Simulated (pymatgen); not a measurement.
# What a change of the lattice constants does to the lines of Li₁₄P₂N₆O₃

Li₁₄P₂N₆O₃ (space group P3̄, No. 147), with a = 5.699 Å and c = 8.072 Å (computed by DFT). Kinematic patterns for Mo Kα₁ radiation (0.7093 Å), computed for this cell and for copies with all axes scaled by −2.0 % and +2.0 %.

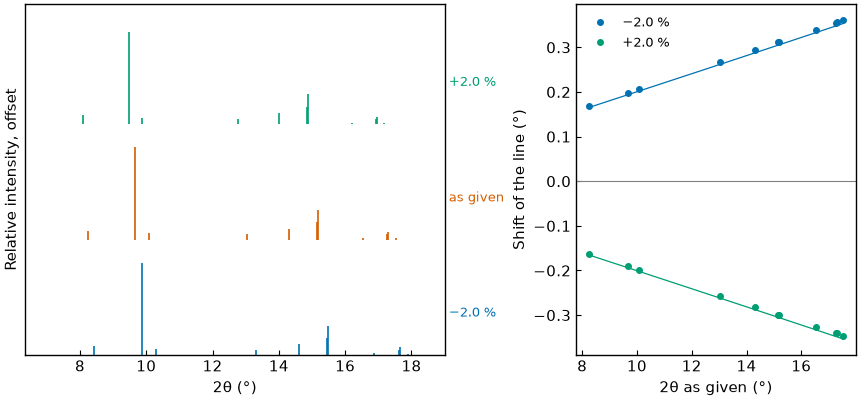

When every axis shrinks by 2.0 %, (100) at 8.24° moves by 0.17° and (21̄2) at 17.53° by 0.36°. Differentiating Bragg's law gives Δ(2θ) = −2 tan θ · Δd/d (the curves on the right), so the same strain shifts lines at high angles most. That's why lattice constants are best taken from them. The run says nothing on whether this crystal structure is the stable one.

What the underlying runs cost (pymatgen, X-ray powder pattern, Li14P2N6O3): 3 runs, 1.4 to 1.5 s each, on 1 thread of Arm Neoverse V1, shared host.
